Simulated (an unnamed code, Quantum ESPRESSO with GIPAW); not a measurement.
# K2CO3: which site gives which 17O line?

The values are calculated: DFT, PBE, plane-wave PAW (pslibrary 1.0.0 recipes), scalar-relativistic, GIPAW shieldings (Quantum ESPRESSO with GIPAW, a patched development version). Shieldings are without the macroscopic shape term, which is common to all sites.

```cif
data_structure
_symmetry_space_group_name_H-M 'P 1'
_symmetry_Int_Tables_number 1
_cell_length_a 5.7143
_cell_length_b 5.7143
_cell_length_c 7.0180
_cell_angle_alpha 93.371
_cell_angle_beta 93.371
_cell_angle_gamma 120.454
_cell_volume 196.15
loop_
_atom_site_label
_atom_site_type_symbol
_atom_site_fract_x
_atom_site_fract_y
_atom_site_fract_z
_atom_site_occupancy
K1 K 0.00000 0.00000 0.50000 1
K2 K 0.00000 0.00000 0.00000 1
K3 K 0.33200 0.66800 0.25000 1
K4 K 0.66800 0.33200 0.75000 1
O5 O 0.57300 0.78300 0.70700 1
O6 O 0.21700 0.42700 0.79300 1
O7 O 0.42700 0.21700 0.29300 1
O8 O 0.78300 0.57300 0.20700 1
O9 O 0.20200 0.79800 0.75000 1
O10 O 0.79800 0.20200 0.25000 1
C11 C 0.33300 0.66700 0.75000 1
C12 C 0.66700 0.33300 0.25000 1
```

The cell is an entry of the Crystallography Open Database; it need not be the form that is stable at ambient conditions.

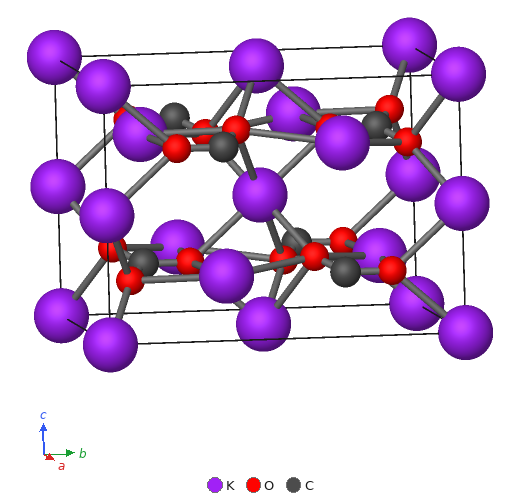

The structure (potassium purple, oxygen red, carbon dark grey). Some periodic images of atoms are drawn too.

The O sites:

```csv
site,atom no.,atoms in cell,site symmetry,surroundings,bonds (Å)
O(1),5,4,1,bound to CK5,1.25 to 3.31
O(2),9,2,2,bound to CK4,1.30 to 2.86
```

The lines to be assigned:

| line | σ_iso (ppm) | relative area | span (ppm) | skew |
| --- | --- | --- | --- | --- |
| A | 76.9 | 2 | 203.9 | 0.09 |
| B | 65.5 | 1 | 184.2 | -0.22 |

Q: Assign the lines to the sites.

By the calculation: A is O(1) (bound to CK5); B is O(2) (bound to CK4). The areas settle A and B, whose multiplicities are unique.

Wall times in the study that this comes from, which may hold more runs than are used here (PBE, K2CO3, 12 atoms, k-mesh 3×3×2, cutoff 55 Ry), all on 4 MPI ranks of Arm Neoverse V2, shared host:

| program | run | wall time |
| --- | --- | --- |
| Quantum ESPRESSO's pw.x | SCF | 75 s |
| Quantum ESPRESSO's gipaw.x | NMR shieldings | 11 min |

Each time is that of one step. Some steps read the files of earlier runs, which need not all be listed here.

[Banner, clock, file and message-heading lines were taken out of the pw.x and gipaw.x logs.]

[Logs are printed without paths, hosts, clocks, repeated set-up lines and the standing remarks that a program may print on its own settings, such as how far it seeks lower states.]

[Hosts, paths, dates, database ids (printed as entryN), source tags and the programs' standing remarks are cut or masked in the printed files.]

[This study's Quantum ESPRESSO runs used a patched development version (8.0dev).]
